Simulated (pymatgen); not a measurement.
# MnO₂ seen with X-rays and with neutrons

MnO₂ in the monoclinic space group Cm, a = 13.649 Å, b = 2.857 Å, c = 8.889 Å and β = 92.1° (computed by DFT). Both patterns were computed from this one structure by kinematic theory, for Cu Kα radiation (1.5418 Å) and neutrons of 2.52 Å (nuclear scattering alone). The axis d doesn’t depend on the wavelength, so lines of the same planes stand at the same place.

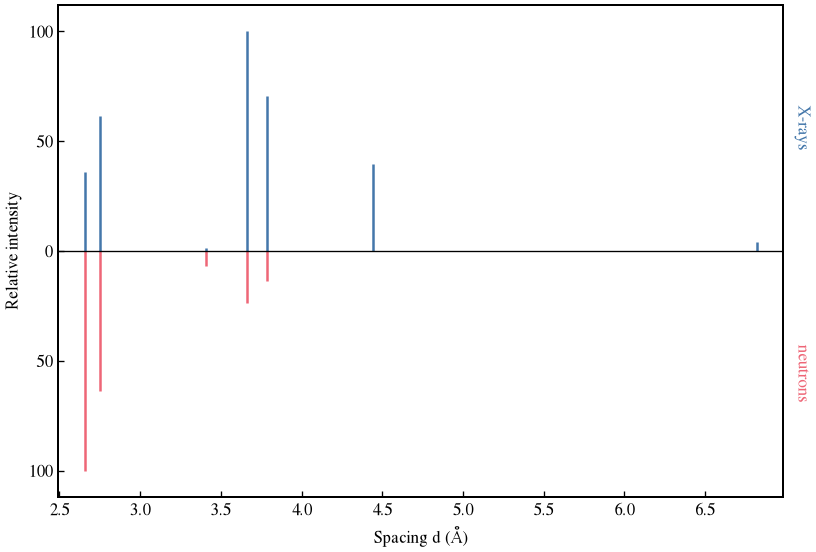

In the range that both cover, (202) (d = 3.661 Å) is the strongest line with X-rays and (402) (d = 2.658 Å) with neutrons. (402) goes from 36 % with X-rays to 100 % with neutrons. (202) goes from 100 % with X-rays to 24 % with neutrons. X-rays scatter from electrons, so Mn with 25 of them outweighs O with 8, and the atoms' scattering falls off towards small d. Neutrons scatter from nuclei, without such a fall-off, and with scattering lengths that have nothing to do with the number of electrons: −3.7 fm for Mn and 5.8 fm for O. The negative sign of Mn means a phase opposite to that of the other nuclei. The X-ray pattern was computed with the atoms at rest, the neutron pattern with B factors of 1.3 to 1.7 Å². Both patterns are scaled to their strongest line in the range shown; lines under about 0.5 % are missing. Whether MnO₂ takes this structure at room conditions isn't tested here.

What the underlying runs cost (pymatgen, MnO2), all on 1 thread of Arm Neoverse V2, shared host:

| run | wall time |
| --- | --- |
| X-ray powder pattern | 1.3 s |
| neutron powder pattern | 1.3 s |
